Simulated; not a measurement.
## Single-point calculation, with input and output: CH4NS (charge +1)

CH4NS, charge +1, computed with RKS PBE0-D4/def2-TZVPP.

The geometry comes from this level: PBE0-D4/def2-TZVP.

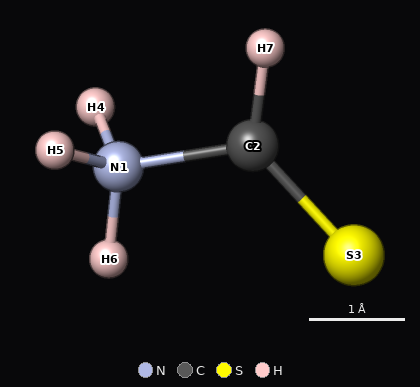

Fig. 1: The structure (ball-and-stick view, seen at a tilt; atoms are numbered from 1 in the order of the input). Bond lengths as drawn: C–H 1.09 Å, C–N 1.50 Å, C–S 1.57 Å and H–N 1.03 Å.

### Key numbers

| quantity | value |
| --- | --- |
| outcome | converged |
| total energy | −13414.0769 eV |
| mean-field energy | −13414.0020 eV |
| dispersion energy | −0.0748 eV |
| SCF solution under orbital rotations | stable |
| HOMO | −12.70 eV |
| LUMO | −8.08 eV |
| hardware | 2 threads of Arm Neoverse V1, 95 GiB of memory available, shared host |
| wall time | 2.2 s (CPU time 4.1 s) |
| peak memory | 0.27 GiB |

### The input
```yaml
crystal:
  periodic: [false, false, false]
  atoms:
    - {symbol: N, position_ang: [-0.449900, 0.537340, -0.401388]}
    - {symbol: C, position_ang: [0.083940, -0.609108, 0.409148]}
    - {symbol: S, position_ang: [0.687797, -0.384341, 1.843314]}
    - {symbol: H, position_ang: [-1.443453, 0.405019, -0.623685]}
    - {symbol: H, position_ang: [0.054317, 0.630561, -1.290846]}
    - {symbol: H, position_ang: [-0.343016, 1.406626, 0.132654]}
    - {symbol: H, position_ang: [-0.018400, -1.544616, -0.139123]}
basis:
  gaussian: {orbitals: def2-TZVPP}
total_charge: 1
hamiltonian: {xc: pbe0, dispersion: d4}
output: {orbitals: {seedname: orbitals}}
```

Command:
```bash
dft run in.yaml --threads 2 --pin off --events-out ev --progress --plain --max-ram 4352MiB
```

### Log
```
Functional definition: PBE0
  name "PBE0"
  cite "Adamo & Barone, J. Chem. Phys. 110, 6158 (1999) doi:10.1063/1.478522"
  cite "Perdew, Burke & Ernzerhof, Phys. Rev. Lett. 77, 3865 (1996) doi:10.1103/PhysRevLett.77.3865"
  parent pbe
  parameter a = 0.25
  parameter kappa = 0.804
  parameter beta = 0.06672455060314922
  exchange = (1 - a)*pbe_x(kappa = kappa, mu = beta*pi^2/3) + a*exact_x
  correlation = pbe_c(beta = beta)
886 factors; their error is unknown
mean field evaluation 1: about -13400.3661 eV, gradient 8.3e1 eV
mean field evaluation 2: about -13379.5567 eV, gradient 1.2e2 eV
mean field evaluation 4: about -13413.6835 eV, gradient 1.2e1 eV
mean field evaluation 8: about -13413.9923 eV, gradient 1.3e-1 eV
mean field evaluation 16: about -13414.0020 eV, gradient 3.6e-5 eV
mean field -13414.00200506 eV, -492.9554813487 hartree, gradient 3.6e-5 eV, S^2 0.000000; 0 other end points of the search recorded, 0 dependent functions left out
reference -13414.00202794 eV, -492.9554821896 hartree; 16, 16 occupied and 144, 144 virtual orbitals, 886 factors
Total energy: -13414.07687163 eV, -492.9582326447 hartree
```

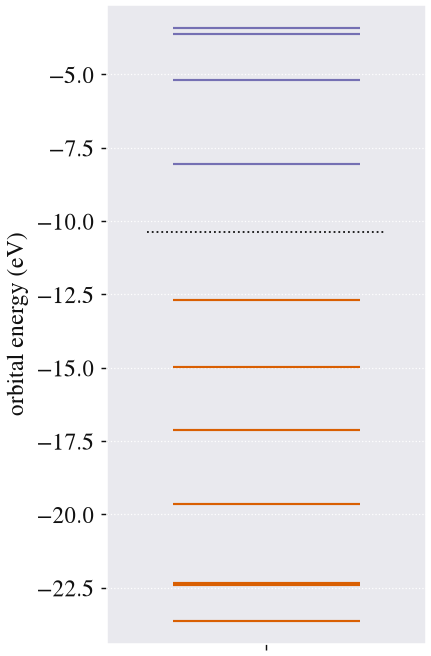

Fig. 2: Orbital energies near the frontier; the dotted line parts filled from empty levels, and levels within 0.02 eV of each other stand side by side. Highest filled −12.70 eV, lowest empty −8.08 eV, 4.62 eV apart.
